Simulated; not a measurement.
## N_Si in Si (Fd-3m): charge-transition levels and formation energies

Aim: at which Fermi levels does N_Si in Si (Fd-3m) change its charge? The model is a cell of 72 host atoms with 1 Si taken out and 1 N put in.

Calculated with an electronic-structure code; place-levels on PBEsol runs: charge-transition levels and formation energies with image-charge correction and potential alignment at the atomic sites.

The experiments to compare with:

“Enhanced near-infrared absorber: two-step fabricated structured black silicon and its device application” (2018, pmc:6179974) reports for Si, diamond cubic, by absorptance spectroscopy with Tauc analysis (unstructured n-type silicon wafer, reference for black silicon, 300 K): band gap (indirect optical gap from Tauc plot of Kubelka-Munk function) 1.12 eV [Extrapolated Tauc tangent of Kubelka-Munk function at room temperature; phonon-assisted …].

## (1) Starting point

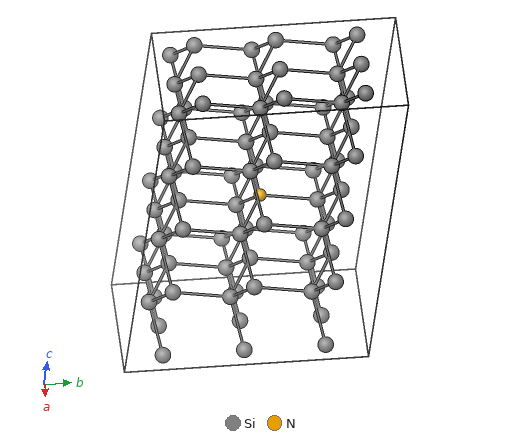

The starting structure, seen slightly off an axis (silicon grey, nitrogen orange). Some periodic images of atoms are drawn too.

The cell holds 72 atoms: 71 Si and 1 N. Its edges and angles: a = 11.527 Å, b = 11.527 Å, c = 15.369 Å, α = 60.0°, β = 60.0°, γ = 60.0°. It derives from Si (space group Fd-3m). Nearest the centre at fractional (0.583, 0.583, 0.438): N35 at 0.00 Å, Si38 at 2.35 Å, Si60 at 2.35 Å, Si44 at 2.35 Å, Si36 at 2.35 Å, Si59 at 3.84 Å, Si57 at 3.84 Å, Si43 at 3.84 Å.

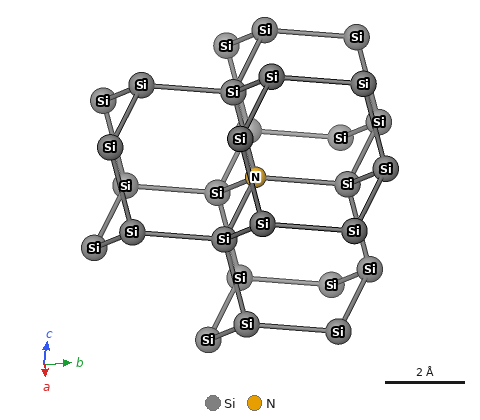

The atoms within 5 Å of the centre.

Structure file:

```xyz
72
Lattice="0.0000 8.1506 8.1506 8.1506 0.0000 8.1506 10.8674 10.8674 0.0000" Properties=species:S:1:pos:R:3 pbc="T T T"
Si    4.0753    4.0753    4.0753
Si    2.7169    2.7169    2.7169
Si    6.7922    6.7922    4.0753
Si    5.4337    5.4337    2.7169
Si    9.5090    9.5090    4.0753
Si    8.1506    8.1506    2.7169
Si   12.2259   12.2259    4.0753
Si   10.8674   10.8674    2.7169
Si    6.7922    4.0753    6.7922
Si    5.4337    2.7169    5.4337
Si    9.5090    6.7922    6.7922
Si    8.1506    5.4337    5.4337
Si   12.2259    9.5090    6.7922
Si   10.8674    8.1506    5.4337
Si   14.9427   12.2259    6.7922
Si   13.5843   10.8674    5.4337
Si    9.5090    4.0753    9.5090
Si    8.1506    2.7169    8.1506
Si   12.2259    6.7922    9.5090
Si   10.8674    5.4337    8.1506
Si   14.9427    9.5090    9.5090
Si   13.5843    8.1506    8.1506
Si   17.6596   12.2259    9.5090
Si   16.3012   10.8674    8.1506
Si    4.0753    6.7922    6.7922
Si    2.7169    5.4337    5.4337
Si    6.7922    9.5090    6.7922
Si    5.4337    8.1506    5.4337
Si    9.5090   12.2259    6.7922
Si    8.1506   10.8674    5.4337
Si   12.2259   14.9427    6.7922
Si   10.8674   13.5843    5.4337
Si    6.7922    6.7922    9.5090
Si    5.4337    5.4337    8.1506
N     9.5090    9.5090    9.5090
Si    8.1506    8.1506    8.1506
Si   12.2259   12.2259    9.5090
Si   10.8674   10.8674    8.1506
Si   14.9427   14.9427    9.5090
Si   13.5843   13.5843    8.1506
Si    9.5090    6.7922   12.2259
Si    8.1506    5.4337   10.8674
Si   12.2259    9.5090   12.2259
Si   10.8674    8.1506   10.8674
Si   14.9427   12.2259   12.2259
Si   13.5843   10.8674   10.8674
Si   17.6596   14.9427   12.2259
Si   16.3012   13.5843   10.8674
Si    4.0753    9.5090    9.5090
Si    2.7169    8.1506    8.1506
Si    6.7922   12.2259    9.5090
Si    5.4337   10.8674    8.1506
Si    9.5090   14.9427    9.5090
Si    8.1506   13.5843    8.1506
Si   12.2259   17.6596    9.5090
Si   10.8674   16.3012    8.1506
Si    6.7922    9.5090   12.2259
Si    5.4337    8.1506   10.8674
Si    9.5090   12.2259   12.2259
Si    8.1506   10.8674   10.8674
Si   12.2259   14.9427   12.2259
Si   10.8674   13.5843   10.8674
Si   14.9427   17.6596   12.2259
Si   13.5843   16.3012   10.8674
Si    9.5090    9.5090   14.9427
Si    8.1506    8.1506   13.5843
Si   12.2259   12.2259   14.9427
Si   10.8674   10.8674   13.5843
Si   14.9427   14.9427   14.9427
Si   13.5843   13.5843   13.5843
Si   17.6596   17.6596   14.9427
Si   16.3012   16.3012   13.5843
```

Screening for the image-charge correction: ε∞ = 13.29, ε0 = 13.29, computed on the host (DFPT, PBEsol).

The cell's shortest repeat is 11.5 Å.

## (2) The runs of each charge state

Levels follow from differences of total energies between charge states, each relaxed by itself.

Each atom starts 0.05 Å or so off its site in a random direction: a symmetric start keeps its symmetry, and would miss off-centre moves and Jahn–Teller distortions. Forces are taken at one point at (¼, ¼, ¼). The cell holds 1 electron more than the neutral one, with a uniform background that keeps it neutral on the whole.

One state's input; the others differ in charge, spin, start and seed, and in occupations where the table says so.

qm1.relax/input.yaml reads:

```yaml
crystal:
  lattice:
    - [0.0, 2.71686156, 2.71686156]
    - [2.71686156, 0.0, 2.71686156]
    - [2.71686156, 2.71686156, 0.0]
  atoms:
    - { symbol: Si, position: [0.75, 0.75, 0.75] }
    - { symbol: Si, position: [0.5, 0.5, 0.5] }
  supercell: [3, 3, 4]
  defects: [{ substitution: { at: 34, symbol: "N" } }]
total_charge: -1
basis:
  ecutwfc: 420
  xc_grid: 2
hamiltonian:
  xc: pbesol
kpoints:
  mp_grid: { grid: [1, 1, 1], shift: [0.25, 0.25, 0.25] }
scf:
  occupations: { method: fixed }
  max_iter: 60
output:
  forces: true
  charged_corrections: { epsilon: 13.29, static_epsilon: 13.29 }
relax:
  f_tol: 0.02
  max_steps: 80
  random_displacement: { amplitude: 0.05, seed: 9383 }
checkpoint:
  write: "../qm1.relax.run"
  compress: false
  write_wavefunctions: true
  write_every: 100000
```

Command:

```console
> dft run input.yaml --threads 4 --pin off --max-ram 6594MiB --backend cpu --events-out ev --progress --plain --runs-dir out
```

The run of this state that the levels use, under PBEsol:

qm1.point/input.yaml reads:

```yaml
crystal:
  checkpoint: "../qm1.relax.run"
  host: checkpoint
total_charge: -1
basis:
  ecutwfc: 420
  xc_grid: 2
hamiltonian:
  xc: pbesol
kpoints:
  mp_grid: { grid: [1, 1, 1], shift: [0.25, 0.25, 0.25] }
scf:
  occupations: { method: fixed }
  max_iter: 60
output:
  forces: true
  eigenvalues: true
  charged_corrections:
    epsilon: 13.29
    static_epsilon: 13.29
    defect_position: [0.583333, 0.583333, 0.4375]
  eigenstates: { localisation: true }
  populations: true
  band_densities: [{ bands: [v1, v1] }, { bands: [c1, c1] }]
  write_density: true
  write_potential: true
  volumetric_format: npy
checkpoint:
  read: "../qm1.relax.run"
  write: "../qm1.point.run"
  compress: false
  write_wavefunctions: false
  write_every: 100000
```

Relaxations under PBEsol at one point at (¼, ¼, ¼); times on 4 threads of Arm Neoverse V2, shared host:

```csv
charge,moment (μB),occupations,outcome,steps,largest displacement against the far atoms (Å),time
−1,0,fixed,converged,6,0.39,65 s
0,1,fixed,converged,8,0.38,2.9 min
+1,0,fixed,converged,6,0.36,64 s
+2,1,fixed,converged,6,0.36,2.3 min
```

Single points under PBEsol at one point at (¼, ¼, ¼); times on 4 threads of Arm Neoverse V2, shared host:

| charge | moment (μB) | occupations | outcome | time |
| --- | --- | --- | --- | --- |
| −1 | 0 | fixed | converged | 14 s |
| 0 | 1 | fixed | converged | 31 s |
| +1 | 0 | fixed | converged | 15 s |
| +2 | 1 | fixed | converged | 31 s |

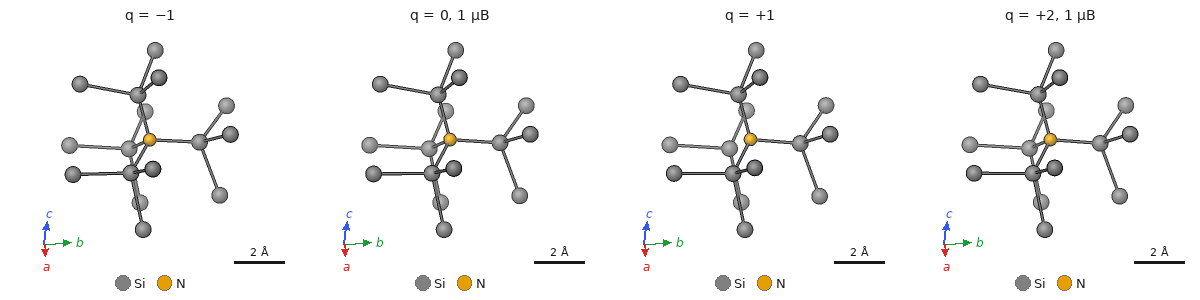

The structures near the centre after relaxation with PBEsol, by charge.

Distances (Å) from N35 to the nearest atoms after relaxation with PBEsol:

```csv
charge,moment (μB),1.,2.,3.,4.,5.,6.
−1,0,Si 1.96,Si 2.02,Si 2.03,Si 2.03,Si 3.69,Si 3.69
0,1,Si 1.97,Si 2.03,Si 2.03,Si 2.05,Si 3.70,Si 3.70
+1,0,Si 1.98,Si 2.03,Si 2.04,Si 2.06,Si 3.72,Si 3.72
+2,1,Si 1.99,Si 2.03,Si 2.03,Si 2.05,Si 3.72,Si 3.72
```

## (3) Placing the levels, PBEsol

A charged cell interacts with its images and the background, and its potential has another zero than the host's. place-levels removes the first by a point-charge model, screened by the static dielectric constant since the ions have relaxed around the charge, and the second by comparing potentials at atoms far from the defect.

The host is a run of the defect-free crystal in the same cutoffs, grids and k-points, so that basis and sampling errors cancel in part in the differences. The host is run in a cell of 18 atoms on a matching mesh. Its band edges are searched through the zone by a band path, so the gap is smaller than, or equal to, that on the mesh. Chemical potentials are energies per atom of Si (diamond) and N (N2 molecule), run with the same functional and cutoff.

levels.point.yaml reads:

```yaml
host:
  run: host.point.run
states: [qm1.point.run, q0_M1.point.run, qp1.point.run, qp2_M1.point.run]
geometry_from:
  qm1.point.run: qm1.relax.run
  q0_M1.point.run: q0_M1.relax.run
  qp1.point.run: qp1.relax.run
  qp2_M1.point.run: qp2_M1.relax.run
  host.point.run: host.relax.run
chemical_potentials:
  Si:
    energy: -621.491642
    dataset: "<sha256 of the dataset>"
  "N":
    energy: -378.471758
    dataset: "<sha256 of the dataset>"
```

Command:

```console
> dft place-levels levels.point.yaml -- --threads 4 --pin off --max-ram 6594MiB
```

Numbers of over 12 decimals in the logs are rounded to 6 here.

The program printed:

```text
[... repeated set-up lines and file paths are left out, and long positions are rounded to six places ...]
(+2/+1) 0.022 eV beneath the valence edge (-0.394 eV without the band-filling correction), in the valence band
(+1/0) 0.015 eV beneath the valence edge (-0.112 eV without the band-filling correction), in the valence band
(0/-1) 0.233 eV above the valence edge, 0.201 eV under the conduction edge
formation energy of charge +2: +1.141 eV with the Fermi level at the valence edge
formation energy of charge +1: +1.119 eV with the Fermi level at the valence edge
formation energy of charge 0: +1.103 eV with the Fermi level at the valence edge
formation energy of charge -1: +1.337 eV with the Fermi level at the valence edge
  edges by pbesol, gap 0.434 eV; the host is sampled to repeats of 11.53 Å
  the defect's cells are sampled to repeats of 11.53 Å, like sampling
  charge +2: -44511.9707 eV with its correction of +0.235 eV, at epsilon 13.29, aligned at sites: -0.1549 eV, mean over 37 atomic sites at or beyond 5.76 Å from the host's site at [0.5833, 0.5833, 0.4377] by the defect at [0.5833, 0.5833, 0.4375], with [...]
  charge +1: -44506.1687 eV with its correction of +0.081 eV, at epsilon 13.29, aligned at sites: -0.0555 eV, mean over 37 atomic sites at or beyond 5.76 Å from the host's site at [0.5833, 0.5833, 0.4377] by the defect at [0.5833, 0.5833, 0.4375], with [...]
  charge 0: +0.000 eV for its dipole among its images, +0.000 omitted
  charge -1: -44493.6559 eV with its correction of +0.157 eV, at epsilon 13.29, aligned at sites: -0.0208 eV, mean over 37 atomic sites at or beyond 5.76 Å from the host's site at [0.5833, 0.5833, 0.4377] by the defect at [0.5833, 0.5833, 0.4375], with [...]
  of states[3] (qp2_M1.point.run): how wide its charge is, is not read beside other atoms or cores, and a band state would take no correction. [...]
  of states[2] (qp1.point.run): how wide its charge is, is not read beside other atoms or cores, and a band state would take no correction. [...]
  of states[1] (q0_M1.point.run): stability_check_not_made
  of states[0] (qm1.point.run): how wide its charge is, is not read beside other atoms or cores, and a band state would take no correction. [...]
```

Elapsed: 0.21 s, on 4 threads of Arm Neoverse V2, shared host.

Under PBEsol the gap is 0.43 eV, (+2/+1) -0.02 (outside the gap) (with band filling), (+1/0) -0.02 (outside the gap) (with band filling), (0/−1) 0.23 eV.

Levels between the charges placed, in eV above the valence top:

|  | gap (eV) | (+2/+1) | (+1/0) | (0/−1) |
| --- | --- | --- | --- | --- |
| PBEsol | 0.43 | -0.02 | -0.02 | 0.23 |

Corrections by state:

```
charge  moment (μB)  image terms and alignment (eV)  band filling (eV)  ε used  over the lowest of its charge, as the program ranks them, band filling apart (eV)
    +2          1.0                           0.235             -0.468   13.29                                                                              0.000
    +1          0.0                           0.081             -0.097   13.29                                                                              0.000
     0          1.0                           0.000                  -       -                                                                              0.000
    −1          0.0                           0.157                  -   13.29                                                                              0.000
```

From the program's caveats on the states, each cut to its opening words:

- charge +2 (1 μB), +1, −1: how wide its charge is, is not read beside other atoms or cores, and a band state would take no correction
- charge +2 (1 μB): a band-filling correction moves a carrier to the host's band edge, which changes its energy by -0.468 eV
- charge +1: a band-filling correction moves a carrier to the host's band edge, which changes its energy by -0.097 eV
- charge +1: its alignment with the host at atomic sites is doubtful: the mean over the far sites moves by -0.0616 eV from their farther parts to their nearer, more than [...]
- charge 0 (1 μB): flagged: stability check not made

Chemical potentials of the elements' reference phases, run alike. Formation energies (elemental references), with the Fermi level at the valence top and at the conduction bottom (gap 0.43 eV):

```
charge  at valence top (eV)  at conduction bottom (eV)  correction included (eV)
    +2                 1.14                       2.01                     -0.23
    +1                 1.12                       1.55                     -0.02
     0                 1.10                       1.10                      0.00
    −1                 1.34                       0.90                      0.16
```

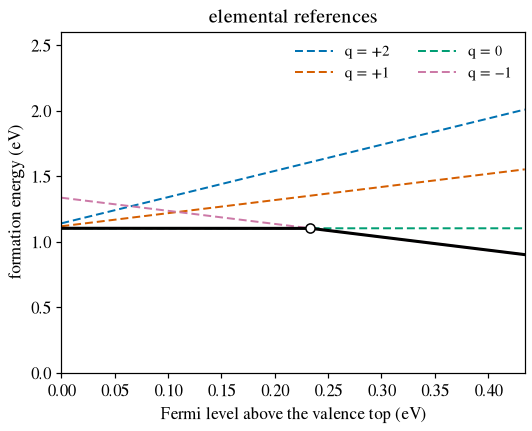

Formation energy against Fermi level; the thick line follows the lowest charge state and circles mark the transition levels.

## (4) place-levels, LDA

LDA on the same structure is run to see how far the result rests on the functional, though not on the errors that semilocal functionals share.

qm1.lda/input.yaml, as its differences from qm1.point/input.yaml of step 2:

```diff
@@ -8,3 +8,3 @@
 hamiltonian:
-  xc: pbesol
+  xc: lda
 kpoints:
@@ -12,3 +12,3 @@
 scf:
-  occupations: { method: fixed }
+  occupations: { method: fermi_dirac, width: 0.01 }
   max_iter: 60
@@ -27,5 +27,5 @@
   volumetric_format: npy
+  elf: true
 checkpoint:
-  read: "../qm1.relax.run"
-  write: "../qm1.point.run"
+  write: "../qm1.lda.run"
   compress: false
```

Run time: 22 s. Hardware: 4 threads; peak memory 1.9 GiB.

levels.lda.yaml reads:

```yaml
host:
  run: host.lda.run
states: [qm1.lda.run, q0_M1.lda.run, qp1.lda.run, qp2_M1.lda.run]
geometry_from:
  qm1.lda.run: qm1.relax.run
  q0_M1.lda.run: q0_M1.relax.run
  qp1.lda.run: qp1.relax.run
  qp2_M1.lda.run: qp2_M1.relax.run
  host.lda.run: host.relax.run
chemical_potentials:
  Si:
    energy: -608.647425
    dataset: "<sha256 of the dataset>"
  "N":
    energy: -373.57575
    dataset: "<sha256 of the dataset>"
```

Command:

```console
> dft place-levels levels.lda.yaml -- --threads 4 --pin off --max-ram 6594MiB
```

The program printed:

```text
[...]
(+1/0) 0.000 eV above the valence edge (-0.082 eV without the band-filling correction), 0.443 eV under the conduction edge
(0/-1) 0.245 eV above the valence edge, 0.198 eV under the conduction edge
formation energy of charge +2: +1.064 eV with the Fermi level at the valence edge
formation energy of charge +1: +1.047 eV with the Fermi level at the valence edge
formation energy of charge 0: +1.047 eV with the Fermi level at the valence edge
formation energy of charge -1: +1.292 eV with the Fermi level at the valence edge
  edges by lda, gap 0.443 eV; the host is sampled to repeats of 11.53 Å
[... the lines on each state left out ...]
```

Wall time 0.22 s (4 threads).

Under LDA the gap is 0.44 eV, (+2/+1) -0.02 (outside the gap) (with band filling), (+1/0) 0.00 (with band filling), (0/−1) 0.25 eV; the stage before (PBEsol) gave a gap of 0.43 eV and levels within 0.02 eV of these.

## (5) The ladder

Levels between neighbouring charges, in eV above each run's own valence top:

```
                                     gap (eV)  (+2/+1)  (+1/0)  (0/−1)  CPU time a state at this stage (restarts are quicker than cold starts)
                  PBEsol, (¼, ¼, ¼)      0.43    -0.02   -0.02    0.23                                                                    88 s
LDA on PBEsol structures, (¼, ¼, ¼)      0.44    -0.02    0.00    0.25                                                                 2.3 min
```

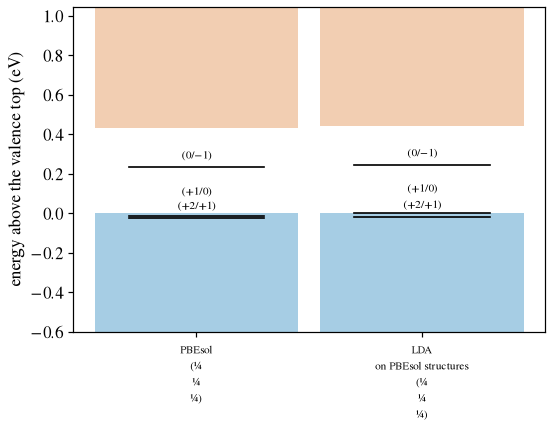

Levels between stable charges at each rung, each against its own band edges (shaded).

## (6) Summary of results

```json
{
 "gap of the host": "0.43 eV (PBEsol)",
 "level (plus 2/plus 1)": "0.02 eV below the valence top (-0.39 eV above the valence top without the band-filling term)",
 "level (plus 1/0)": "0.02 eV below the valence top (-0.11 eV above the valence top without the band-filling term)",
 "level (0/minus 1)": "0.23 eV above the valence top",
 "lowest of the charges placed, just above the valence top (0.02 eV)": "0",
 "lowest of the charges placed, just below the conduction bottom (0.02 eV)": "−1",
 "lowest formation energy at mid-gap of the charges run, elemental references": "1.10 eV"
}
```

What this shows: Of the charges placed (−1, 0, +1 and +2), the lowest changes at 0.23 eV (0/−1) above the valence top, in a gap of 0.43 eV. Charges below −1 were not placed, so these runs say nothing of levels that involve them. States placed: +2 at 1 μB; +1 at 0 μB; 0 at 1 μB; −1 at 0 μB. Other spin states or structures, where not listed, weren't placed. The program finds carriers beyond a band edge of the host and adds a band-filling term at charge +1 (-0.10 eV) and +2 (-0.47 eV); steps to such a charge show no bound level, and a defect level inside a band would be read the same way. N is taken at its element; compounds, which aren't counted here, bound the chemical potentials and would shift these formation energies. At these k-points the host's energy lies 0.044 eV an atom over its dense-mesh value, so formation energies, which change the electron count of bands, can be off by tenths of an eV. The program doubts the alignment of potentials for at least one state, a sign that the cell is small. What this leaves open: one k-point off the zone centre stands for the whole zone; PBEsol makes the gap too small and tends to spread out bound carriers; where a gas molecule sets a chemical potential or the host's formation energy, its binding is uncorrected.

Calculation against experiment:

| quantity | measured | PBEsol | LDA |
| --- | --- | --- | --- |
| band gap (least gap of the host) (eV) | 1.12 | 0.43 (-0.69 eV) | 0.44 (-0.68 eV) |

Measured values from pmc:6179974 (2018).

How well it matches: For the band gap, of the levels listed nearest comes LDA (-0.68 eV, a clear miss) and farthest PBEsol (-0.69 eV, a clear miss). Local and semilocal functionals usually give gaps below the measured ones. An optical gap can lie under the band gap by the exciton's binding. Zero-point and thermal motion shift the measured gap.

[Logs are printed without paths, hosts, clocks, repeated set-up lines and the standing remarks that a program may print on its own settings, such as how far it seeks lower states.]

[Hosts, paths, dates, database ids (printed as entryN), source tags and the programs' standing remarks are cut or masked in the printed files.]

[Where a table of states has a column of steps, it counts the stored structures, which are thinned; the runs took as many ionic steps or more.]

[A defect's name tells the site on which it was built; relaxed atoms can leave that site.]

[For some hosts the program warned that the k-mesh of the response run may be too coarse for force constants and the static dielectric constant; such warnings are not shown here.]
